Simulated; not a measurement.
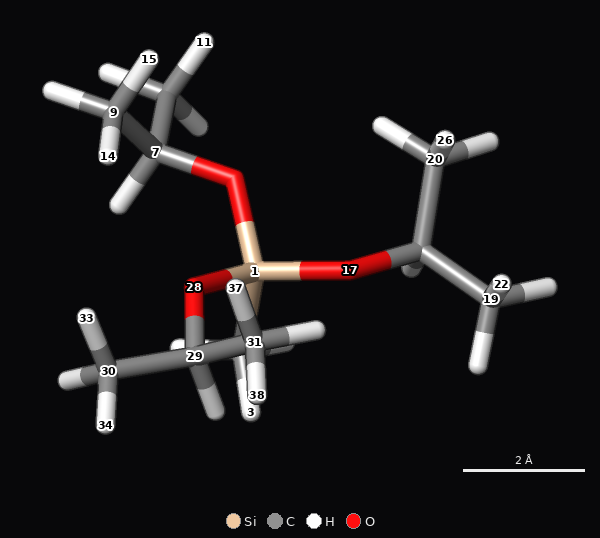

The starting structure (stick view, seen at a tilt; atoms are numbered from 1 in the order of the input). Bond lengths as drawn: C–C 1.52 to 1.53 Å, C–H 1.11 to 1.12 Å, C–O 1.43 to 1.44 Å, C–Si 1.87 Å and O–Si 1.67 Å.

# Geometry relaxation, with input and output: C10H24O3Si (charge +1) (part 1 of 2)

C10H24O3Si (SiMe(OiPr)3), charge +1, multiplicity 2, computed with UKS PBE-D4/def2-SVP.

The geometry: PBE-D4/def2-SVP start. Figures and captions count atoms from 1; the log counts them from 0 in places.

### The input
```yaml
crystal:
  periodic: [false, false, false]
  atoms:
    - {symbol: Si, position_ang: [0.092663, -0.064479, 0.488530]}
    - {symbol: C, position_ang: [0.429405, -0.356385, 2.309557]}
    - {symbol: H, position_ang: [-0.512703, -0.365459, 2.895191]}
    - {symbol: H, position_ang: [1.080373, 0.439416, 2.726349]}
    - {symbol: H, position_ang: [0.938679, -1.329023, 2.469322]}
    - {symbol: O, position_ang: [1.499565, -0.157650, -0.408901]}
    - {symbol: C, position_ang: [2.269137, -1.353058, -0.609807]}
    - {symbol: C, position_ang: [3.740873, -0.957147, -0.657981]}
    - {symbol: C, position_ang: [1.793558, -2.056825, -1.879411]}
    - {symbol: H, position_ang: [2.117557, -2.044900, 0.255583]}
    - {symbol: H, position_ang: [3.919432, -0.258574, -1.501203]}
    - {symbol: H, position_ang: [4.388551, -1.846155, -0.796902]}
    - {symbol: H, position_ang: [4.038998, -0.447505, 0.279646]}
    - {symbol: H, position_ang: [0.717899, -2.305223, -1.795097]}
    - {symbol: H, position_ang: [1.929570, -1.390473, -2.755904]}
    - {symbol: H, position_ang: [2.365306, -2.990877, -2.055656]}
    - {symbol: O, position_ang: [-0.577626, 1.444131, 0.232318]}
    - {symbol: C, position_ang: [0.068391, 2.701378, 0.479398]}
    - {symbol: C, position_ang: [-1.008509, 3.704595, 0.880688]}
    - {symbol: C, position_ang: [0.855038, 3.129030, -0.759832]}
    - {symbol: H, position_ang: [0.783702, 2.591936, 1.332686]}
    - {symbol: H, position_ang: [-1.741266, 3.824156, 0.055747]}
    - {symbol: H, position_ang: [-0.565989, 4.696530, 1.103063]}
    - {symbol: H, position_ang: [-1.555202, 3.353197, 1.778587]}
    - {symbol: H, position_ang: [1.606747, 2.358704, -1.020263]}
    - {symbol: H, position_ang: [0.166809, 3.247331, -1.622337]}
    - {symbol: H, position_ang: [1.373863, 4.094486, -0.588402]}
    - {symbol: O, position_ang: [-0.963925, -1.204286, -0.123425]}
    - {symbol: C, position_ang: [-2.323524, -1.401025, 0.289282]}
    - {symbol: C, position_ang: [-2.649113, -2.881619, 0.119109]}
    - {symbol: C, position_ang: [-3.245403, -0.486629, -0.518667]}
    - {symbol: H, position_ang: [-2.425876, -1.140104, 1.372569]}
    - {symbol: H, position_ang: [-2.545548, -3.172838, -0.947029]}
    - {symbol: H, position_ang: [-3.686448, -3.101097, 0.443565]}
    - {symbol: H, position_ang: [-1.953708, -3.506062, 0.715361]}
    - {symbol: H, position_ang: [-2.953570, 0.572549, -0.379118]}
    - {symbol: H, position_ang: [-3.164815, -0.727674, -1.599077]}
    - {symbol: H, position_ang: [-4.302901, -0.612377, -0.207523]}
basis:
  gaussian: {orbitals: def2-SVP}
total_charge: 1
magnetization: {spin_polarized: true, initial_magnetization: 1}
hamiltonian: {xc: pbe, dispersion: d4}
scf: {lower_state_search: "off"}
output: {orbitals: {seedname: orbitals}}
relax: {f_tol: 0.03, max_steps: 70}
```

Run on 2 CPU threads, shared host.

Command:
```bash
dft run in.yaml --threads 2 --pin off --events-out ev --progress --plain --max-ram 32768MiB --backend cuda --devices 0, --max-vram 18GiB
```

### The program's output
```
Functional definition: PBE
  name "PBE"
  cite "Perdew, Burke & Ernzerhof, Phys. Rev. Lett. 77, 3865 (1996) doi:10.1103/PhysRevLett.77.3865"
  parent pbe
  parameter kappa = 0.804
  parameter beta = 0.06672455060314922
  exchange = pbe_x(kappa = kappa, mu = beta*pi^2/3)
  correlation = pbe_c(beta = beta)
these checks for a lower state are left out or cut short: stability, starts, cluster_reference, orbital_swaps, neighbouring_geometries, increment
3597 factors; their error is unknown
mean field evaluation 1: about -24692.8267 eV, gradient 9.5e1 eV
mean field evaluation 2: about -24630.3410 eV, gradient 1.5e2 eV
mean field evaluation 4: about -24731.1156 eV, gradient 2.9e1 eV
mean field evaluation 8: about -24734.0736 eV, gradient 1.5e1 eV
mean field evaluation 16: about -24735.5834 eV, gradient 3.7e0 eV
mean field -24735.54260503 eV, -909.0144243817 hartree, gradient 1.3e-6 eV, S^2 0.751108; 0 other end points of the search recorded, 0 dependent functions left out
the calculation of the forces begins
reference -24735.54267240 eV, -909.0144268577 hartree; 61, 60 occupied and 259, 260 virtual orbitals, 3597 factors
relax step   1: F+E_penalty+E_count = -24736.51916642 eV  Δ(F+E_penalty+E_count) = +0.000e0 eV  max|allowed force component| = 9.330e-1 eV/Å  Δτ_max = 0.0000 Å  (70 SCF iters, accepted)
these checks for a lower state are left out or cut short: stability, starts, cluster_reference, orbital_swaps, neighbouring_geometries, increment
3597 factors; their error is unknown
mean field evaluation 32: about -24735.6333 eV, gradient 9.8e-5 eV
mean field -24735.63334434 eV, -909.0177589899 hartree, gradient 1.7e-6 eV, S^2 0.751126; 0 other end points of the search recorded, 0 dependent functions left out
[... from here on the field's lines of each further geometry are left out, up to the last ...]
relax step   2: F+E_penalty+E_count = -24736.60912442 eV  Δ(F+E_penalty+E_count) = -8.996e-2 eV  max|allowed force component| = 5.897e-1 eV/Å  Δτ_max = 0.0558 Å  (30 SCF iters, accepted)
relax step   3: F+E_penalty+E_count = -24736.63786705 eV  Δ(F+E_penalty+E_count) = -2.874e-2 eV  max|allowed force component| = 5.309e-1 eV/Å  Δτ_max = 0.0452 Å  (30 SCF iters, accepted)
relax step   4: F+E_penalty+E_count = -24736.65019620 eV  Δ(F+E_penalty+E_count) = -1.233e-2 eV  max|allowed force component| = 2.081e-1 eV/Å  Δτ_max = 0.0621 Å  (29 SCF iters, accepted)
relax step   5: F+E_penalty+E_count = -24736.67261789 eV  Δ(F+E_penalty+E_count) = -2.242e-2 eV  max|allowed force component| = 1.777e-1 eV/Å  Δτ_max = 0.0861 Å  (29 SCF iters, accepted)
relax step   6: F+E_penalty+E_count = -24736.68949381 eV  Δ(F+E_penalty+E_count) = -1.688e-2 eV  max|allowed force component| = 2.329e-1 eV/Å  Δτ_max = 0.1530 Å  (28 SCF iters, accepted)
relax step   7: F+E_penalty+E_count = -24736.70293525 eV  Δ(F+E_penalty+E_count) = -1.344e-2 eV  max|allowed force component| = 2.226e-1 eV/Å  Δτ_max = 0.0990 Å  (28 SCF iters, accepted)
relax step   8: F+E_penalty+E_count = -24736.71880326 eV  Δ(F+E_penalty+E_count) = -1.587e-2 eV  max|allowed force component| = 3.869e-1 eV/Å  Δτ_max = 0.1825 Å  (26 SCF iters, accepted)
relax step   9: F+E_penalty+E_count = -24736.73142055 eV  Δ(F+E_penalty+E_count) = -1.262e-2 eV  max|allowed force component| = 3.341e-1 eV/Å  Δτ_max = 0.1060 Å  (28 SCF iters, accepted)
relax step  10: F+E_penalty+E_count = -24736.74431265 eV  Δ(F+E_penalty+E_count) = -1.289e-2 eV  max|allowed force component| = 2.940e-1 eV/Å  Δτ_max = 0.1219 Å  (27 SCF iters, accepted)
relax step  11: F+E_penalty+E_count = -24736.75318286 eV  Δ(F+E_penalty+E_count) = -8.870e-3 eV  max|allowed force component| = 3.326e-1 eV/Å  Δτ_max = 0.1951 Å  (26 SCF iters, accepted)
relax step  12: F+E_penalty+E_count = -24736.76396148 eV  Δ(F+E_penalty+E_count) = -1.078e-2 eV  max|allowed force component| = 2.911e-1 eV/Å  Δτ_max = 0.0361 Å  (25 SCF iters, accepted)
relax step  13: F+E_penalty+E_count = -24736.77667596 eV  Δ(F+E_penalty+E_count) = -1.271e-2 eV  max|allowed force component| = 1.820e-1 eV/Å  Δτ_max = 0.0730 Å  (27 SCF iters, accepted)
relax step  14: F+E_penalty+E_count = -24736.78947197 eV  Δ(F+E_penalty+E_count) = -1.280e-2 eV  max|allowed force component| = 1.269e-1 eV/Å  Δτ_max = 0.1575 Å  (27 SCF iters, accepted)
relax step  15: F+E_penalty+E_count = -24736.79519138 eV  Δ(F+E_penalty+E_count) = -5.719e-3 eV  max|allowed force component| = 6.401e-2 eV/Å  Δτ_max = 0.1164 Å  (28 SCF iters, accepted)
relax step  16: F+E_penalty+E_count = -24736.79818224 eV  Δ(F+E_penalty+E_count) = -2.991e-3 eV  max|allowed force component| = 1.402e-1 eV/Å  Δτ_max = 0.0643 Å  (28 SCF iters, accepted)
relax step  17: F+E_penalty+E_count = -24736.80149389 eV  Δ(F+E_penalty+E_count) = -3.312e-3 eV  max|allowed force component| = 7.333e-2 eV/Å  Δτ_max = 0.0899 Å  (28 SCF iters, accepted)
the calculation of the forces begins
reference -24735.77696810 eV, -909.0230370657 hartree; 61, 60 occupied and 259, 260 virtual orbitals, 3597 factors
relax step  18: F+E_penalty+E_count = -24736.80244121 eV  Δ(F+E_penalty+E_count) = -9.473e-4 eV  max|allowed force component| = 5.534e-2 eV/Å  Δτ_max = 0.0302 Å  (24 SCF iters, accepted)
these checks for a lower state are left out or cut short: stability, starts, cluster_reference, orbital_swaps, neighbouring_geometries, increment
3597 factors; their error is unknown
mean field -24735.77683637 eV, -909.0230322248 hartree, gradient 2.0e-6 eV, S^2 0.751336; 0 other end points of the search recorded, 0 dependent functions left out
the calculation of the forces begins
reference -24735.77690338 eV, -909.0230346875 hartree; 61, 60 occupied and 259, 260 virtual orbitals, 3597 factors
relax step  19: F+E_penalty+E_count = -24736.80276436 eV  Δ(F+E_penalty+E_count) = -3.232e-4 eV  max|allowed force component| = 2.110e-2 eV/Å  Δτ_max = 0.0247 Å  (24 SCF iters, accepted)
```

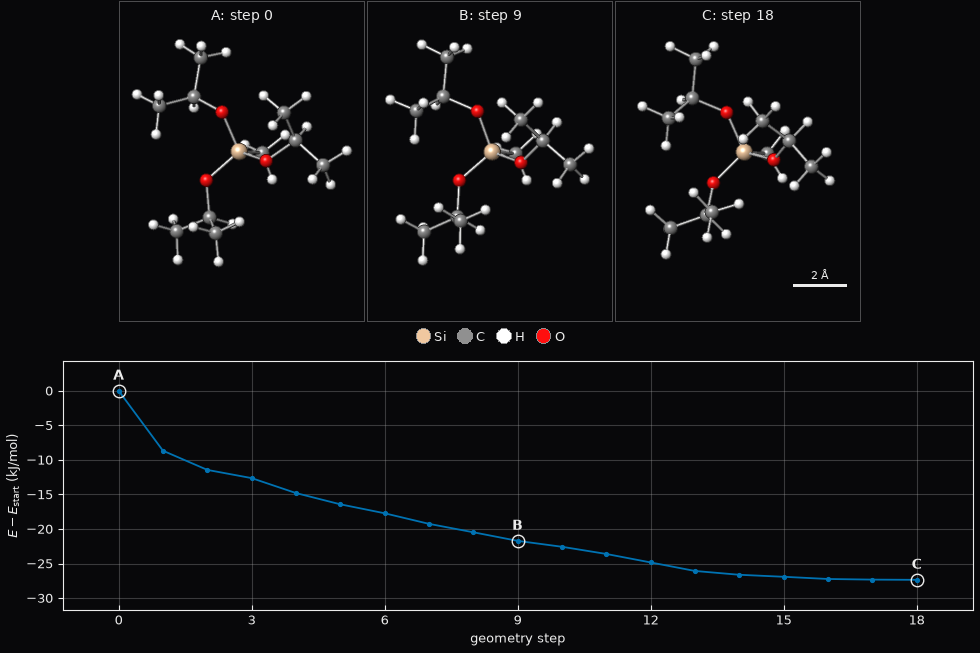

Frames of the relaxation (ball-and-stick view, seen at a tilt) above the curves, on which the letters mark them (the first geometry is step 0 here and step 1 in the log).

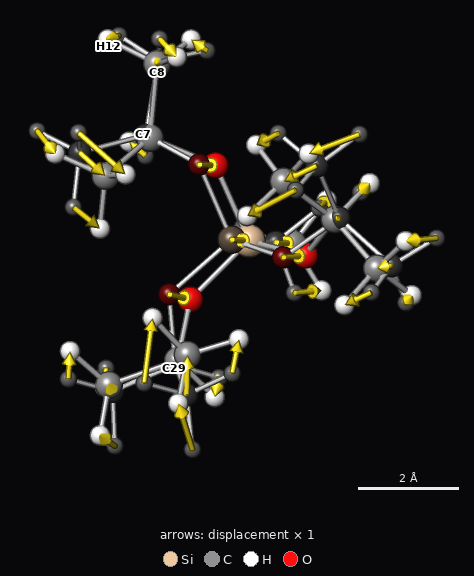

Start (faint) and end (solid) with the displacements as yellow arrows, at true length (ball-and-stick view, seen at a tilt). The two geometries are laid on each other by the best rigid fit. Over 18 geometry steps the energy falls by 27.4 kJ/mol. Largest force component: 0.93 eV/Å at the start, 0.021 eV/Å at the end. The largest move after the best rigid fit is that of H37, 1.32 Å. Largest moves by element: H 1.32 Å, O 0.88 Å, C 0.82 Å, Si 0.78 Å. Among the contacts that change: C18–C20 1.529 → 1.519 Å, C7–C8 1.525 → 1.530 Å, C18–C19 1.526 → 1.530 Å. Among the angles that change: Si1–O6–C7 124.9° → 136.7°, Si1–O28–C29 126.0° → 136.8°, O6–C7–H10 109.5° → 105.7°. (Atoms are counted from 1 in the order of the input.)

```
Total energy: -24736.80283137 eV, -909.0607368458 hartree
Atom 0 at     0.231177    -0.205594     1.240102 Å, force     0.002885    -0.000364    -0.021100 eV/Å
Atom 1 at     0.565755    -0.508297     3.060786 Å, force    -0.000816    -0.001367     0.000837 eV/Å
Atom 2 at    -0.341349    -0.241936     3.636873 Å, force    -0.001660     0.000454     0.000516 eV/Å
Atom 3 at     1.418336     0.124659     3.373851 Å, force     0.002631     0.001716     0.001728 eV/Å
Atom 4 at     0.810134    -1.578593     3.203331 Å, force     0.000572    -0.001640     0.000174 eV/Å
Atom 5 at     1.672512    -0.396707     0.418955 Å, force    -0.014161     0.008464     0.013074 eV/Å
Atom 6 at     2.205519    -1.303396    -0.554304 Å, force     0.003526     0.009067    -0.006007 eV/Å
Atom 7 at     3.575832    -0.772097    -0.978621 Å, force     0.002904    -0.011398     0.002831 eV/Å
Atom 8 at     1.243681    -1.558358    -1.702190 Å, force     0.008575    -0.005442     0.000543 eV/Å
Atom 9 at     2.383317    -2.264779    -0.006490 Å, force     0.003701    -0.006243    -0.000159 eV/Å
Atom 10 at     3.459744     0.175024    -1.544185 Å, force    -0.000505     0.000410    -0.001279 eV/Å
Atom 11 at     4.079786    -1.511668    -1.629909 Å, force     0.001303     0.005109     0.002028 eV/Å
Atom 12 at     4.214799    -0.584541    -0.095147 Å, force    -0.001170     0.000171    -0.005121 eV/Å
Atom 13 at     0.287222    -1.990079    -1.341486 Å, force    -0.009230    -0.003213     0.000243 eV/Å
Atom 14 at     1.021738    -0.617784    -2.246078 Å, force    -0.002681     0.001517    -0.002769 eV/Å
Atom 15 at     1.689926    -2.277053    -2.416921 Å, force    -0.001215     0.004742     0.004956 eV/Å
Atom 16 at    -0.351861     1.350295     1.080789 Å, force    -0.003658    -0.008025     0.000665 eV/Å
Atom 17 at     0.085309     2.577124     0.483225 Å, force    -0.007024     0.002244     0.001084 eV/Å
Atom 18 at    -1.073521     3.572695     0.571661 Å, force     0.006952     0.002608     0.007708 eV/Å
Atom 19 at     0.641594     2.380198    -0.916112 Å, force     0.001444     0.001915    -0.001406 eV/Å
Atom 20 at     0.898475     2.964621     1.149809 Å, force     0.004645     0.004046     0.002099 eV/Å
Atom 21 at    -1.905054     3.250067    -0.087661 Å, force    -0.001878    -0.000355    -0.001929 eV/Å
Atom 22 at    -0.733362     4.573986     0.245066 Å, force    -0.002544    -0.001322     0.001213 eV/Å
Atom 23 at    -1.448551     3.647084     1.609780 Å, force    -0.000180     0.001331    -0.003716 eV/Å
Atom 24 at     1.509754     1.688917    -0.913183 Å, force     0.005203    -0.004032    -0.003523 eV/Å
Atom 25 at    -0.133451     1.968076    -1.593957 Å, force     0.000959    -0.000880    -0.002595 eV/Å
Atom 26 at     0.983558     3.349885    -1.327494 Å, force    -0.003444    -0.004639     0.004019 eV/Å
Atom 27 at    -0.897769    -1.325953     0.733229 Å, force     0.005012     0.004184     0.008563 eV/Å
Atom 28 at    -2.256118    -1.307538     0.276976 Å, force     0.000246    -0.003736    -0.001226 eV/Å
Atom 29 at    -2.614433    -2.727283    -0.165955 Å, force    -0.001707     0.000314     0.002843 eV/Å
Atom 30 at    -2.503710    -0.237410    -0.772117 Å, force    -0.002512    -0.000678    -0.004474 eV/Å
Atom 31 at    -2.877168    -1.082195     1.182300 Å, force    -0.000825     0.000877     0.003901 eV/Å
Atom 32 at    -2.040814    -2.999360    -1.075476 Å, force     0.000709    -0.001058    -0.002701 eV/Å
Atom 33 at    -3.694441    -2.786191    -0.400402 Å, force     0.000687    -0.001395    -0.000257 eV/Å
Atom 34 at    -2.385085    -3.457822     0.632535 Å, force    -0.000741     0.002485    -0.001823 eV/Å
Atom 35 at    -2.273330     0.775366    -0.381247 Å, force     0.000783     0.004107     0.001129 eV/Å
Atom 36 at    -1.880338    -0.416425    -1.671832 Å, force    -0.000458     0.001619    -0.001227 eV/Å
Atom 37 at    -3.567824    -0.246943    -1.078484 Å, force     0.003674    -0.001592     0.001158 eV/Å
Dipole moment:    -0.000154    -0.000235     0.016424 e Å
Checks for a lower state left out: stability, starts, cluster_reference, orbital_swaps, neighbouring_geometries, increment
```

The PBE-D4/def2-SVP relaxation behind this (38 atoms in its input) took 81 s of wall time on one NVIDIA H100 GPU, with 2 threads of AMD EPYC 7R13. The machine and GPU were shared with other jobs. The program was a development build.
